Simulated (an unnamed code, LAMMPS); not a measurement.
# Squeezing and shearing glassy 63GeO2-37Al2O3 (mol %) (112 atoms): runs compared

Aim: relax glassy 63GeO2-37Al2O3 (mol %) (112 atoms), then change its volume and shape to read moduli from the stress.

Computed with the unnamed code: Kohn-Sham DFT, revPBE, PAW (set soft_2), plane waves.

## (1) The cell as built

The cell holds 112 atoms: 19 Ge, 22 Al and 71 O. Its edges and angles: a = 11.371 Å, b = 11.371 Å, c = 11.371 Å, α = 90.0°, β = 90.0°, γ = 90.0°. 112 atoms (19 Ge, 22 Al, 71 O) placed at random at 3.4 g/cm³, melted at 4000 K for 10 ps at fixed volume with the Morse and Coulomb pair potential with partial charges (Pedone, Malavasi, Menziani, Cormack and Segre, J. Phys. Chem. B 110, 11780 (2006)). Quenched from 4000 K to 300 K at 20 K/ps and fixed volume, held 10 ps at zero pressure.

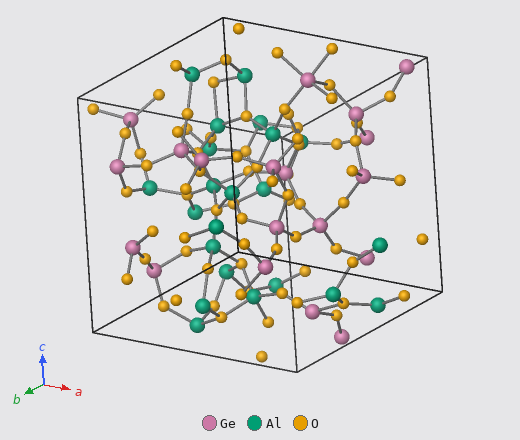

The cell as built. Bonds to atoms that aren't drawn are left out. Some periodic images of atoms are drawn too.

What the set-up can't give: The quench rate of 20 K/ps far exceeds what a furnace or splat quench reaches, so expect more defects and frozen-in strain than in a real sample. The network of bonds at the start is that of the classical potential that made the cell, and needn't be the one that DFT or experiment would give. The Brillouin zone is sampled at Γ only.

## (2) The reference run

The reference is a single point at the end of the relaxation.

Every strained cell starts from the geometry of this run, and its atoms are relaxed with the cell held.

Its input, with most atom lines left out:

```yaml
crystal:
  lattice:
    - [11.50792, 0.02642, 0.05942]
    - [0.02642, 11.51234, -0.14798]
    - [0.05942, -0.14798, 11.79325]
  atoms:
    - { symbol: Ge, position: [0.19287, 0.90536, 0.90194] }
    - { symbol: Ge, position: [0.03585, 0.76142, 0.28123] }
    - { symbol: Ge, position: [0.05324, 0.82647, 0.67991] }
    - { symbol: Ge, position: [0.73593, 0.1269, 0.51058] }
    - { symbol: Ge, position: [0.11862, 0.361, 0.53942] }
    - { symbol: Ge, position: [0.31095, 0.14163, 0.46437] }
    - { symbol: Ge, position: [0.44239, 0.32182, 0.30718] }
    [... atom lines 8 to 112 left out ...]
kpoints:
  mp_grid: { grid: [1, 1, 1] }
hamiltonian:
  xc: revpbe
scf:
  occupations: { method: gaussian, width: 0.05 }
output:
  forces: true
  stress: true
  populations: true
  dos:
    method: { smearing: { sigma: 0.1 } }
    de: 0.1
    projected: { site_lists: { Al: [Al], Ge: [Ge], O: [O] } }
  eigenvalues: true
  write_density: true
  write_potential: true
  volumetric_format: npy
```

```
free energy per atom   : -1196.3862 eV/atom
r.m.s. force component : 0.01118 eV/Å
pressure               : 0.02132 GPa
```

Filled and empty levels are parted by 1.93 eV (at Γ alone); a semilocal functional tends to put such gaps too low. In a disordered cell it changes from sample to sample, and tail or defect levels can set it.

## (3) The runs

Each row is one run, on 4 threads of Intel Xeon at 2.80GHz (Skylake/Cascade Lake), shared host. The free energy is the program's total, comparable only between runs with the same functional, potentials and atoms.

```
                                 run  atoms    outcome  ionic steps, all passes  free energy (eV)     time  host memory (GiB)
           Single point at the start    112  converged                        -       -133981.014     20 s                2.2
              Cell and atoms relaxed    112  converged                       17       -133995.256  6.5 min                2.3
Single point at the relaxed geometry    112  converged                        -       -133995.256     39 s                2.3
                         Volume -3 %    112  converged                        8       -133994.973  3.7 min                2.3
                         Volume +3 %    112  converged                        9       -133995.153  4.6 min                2.4
                         Volume -6 %    112  converged                       12       -133994.150  4.9 min                2.3
                         Volume +6 %    112  converged                        9       -133994.399  3.6 min                2.4
                        Volume -10 %    112  converged                       11       -133992.352  5.1 min                2.2
            Stretched by 1 % along x    112  converged                        5       -133995.215    2 min                2.4
           Compressed by 1 % along x    112  converged                        5       -133995.205    2 min                2.3
                Sheared by 2 % in xy    112  converged                        5       -133995.191  1.8 min                2.4
```

In some runs the program notes that the SCF threshold is loose for the stress.

## (4) Pressure against volume

Atoms are relaxed at each volume, in the scaled cell.

```
volume change (%)  volume (Å³/atom)  energy change (meV/atom)  pressure (GPa)  largest move on relaxing (Å)  bonds  gap (eV)
              -10            12.553                     25.93            5.71                          0.68    174                2.05
               -6            13.111                      9.87            3.58                          0.37    171                2.06
               -3            13.529                      2.53            1.92                          0.14    169                2.01
               +0            13.947                      0.00            0.02                             -    169                1.93
               +3            14.366                      0.92           -1.71                          0.89    168                1.90
               +6            14.784                      7.65           -3.40                          0.83    168                1.77
```

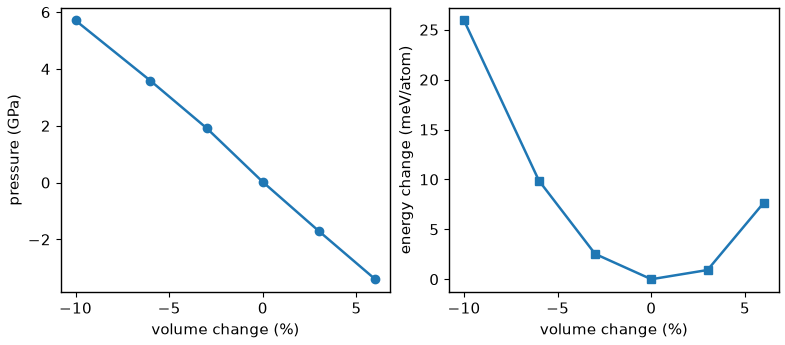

Pressure and energy against volume.

## (5) Uniaxial strain and shear

Stress (GPa, compression positive) less that of the relaxed cell, atoms relaxed:

```
                   strain      xx      yy      zz      xy  energy change (meV/atom)
 stretched by 1 % along x  -0.965  -0.395  -0.287   0.024                      0.37
compressed by 1 % along x   0.896   0.363   0.326  -0.066                      0.46
     sheared by 2 % in xy   0.050   0.104  -0.093  -0.660                      0.59
```

## (6) What came out

The bulk modulus, from the slope of pressure against ln V over the three points nearest the relaxed volume, is 60.5 GPa; between neighbouring points the slope runs 49, 53, 62, 59 and 59 GPa from the smallest volume up, without a steady fall, so no pressure derivative is given. The count of bonds runs from 168 to 174 over the series, so at some points contacts cross the cutoffs. At -10 %, +3 % and +6 % some atom moved by over 0.5 Å on relaxing, so those points may sit in another local minimum. The curvature of the energy over the same three points gives 44.1 GPa instead, so stress and energy disagree and the modulus is uncertain by that much. The gap goes from 2.05 eV at the smallest volume to 1.77 eV at the largest, -1.7 eV per unit of ln V by a straight line, not monotonically (lowest 1.77, highest 2.06 eV), on the run's k-points. In the Cartesian axes of the cell, finite differences give C11 = 93.1, C12 = 37.9, C13 = 30.6 and C66 = 33.0 GPa (the shear of 2 % is the engineering strain, εxy = 0.01). The mean of C11, C12 and C13, which equals the bulk modulus in a cubic or isotropic solid, is 53.9 GPa: it lies 11 % under the bulk modulus from the volumes. For an isotropic solid C66 would equal (C11 − C12)/2 = 27.6 GPa; so small a sample needn't be isotropic, and C66 rests on one shear. With the bulk modulus and C66 as K and G, Young's modulus would be about 84 GPa and Poisson's ratio 0.27.

Caveats: Strains are finite and relaxations stop at the force tolerance of the input, which can leave moduli too stiff; they are those of a static cell at zero temperature. Volumes are changed with the cell's shape held, so in an anisotropic solid the modulus lies over the one under free hydrostatic load. The program notes that the SCF threshold of the relaxations is loose for the stress.

The DFT runs together took 35 min of wall time.

[Logs are printed without paths, hosts, clocks, repeated set-up lines and the standing remarks that a program may print on its own settings, such as how far it seeks lower states.]

[Hosts, paths, dates, database ids (printed as entryN), source tags and the programs' standing remarks are cut or masked in the printed files.]
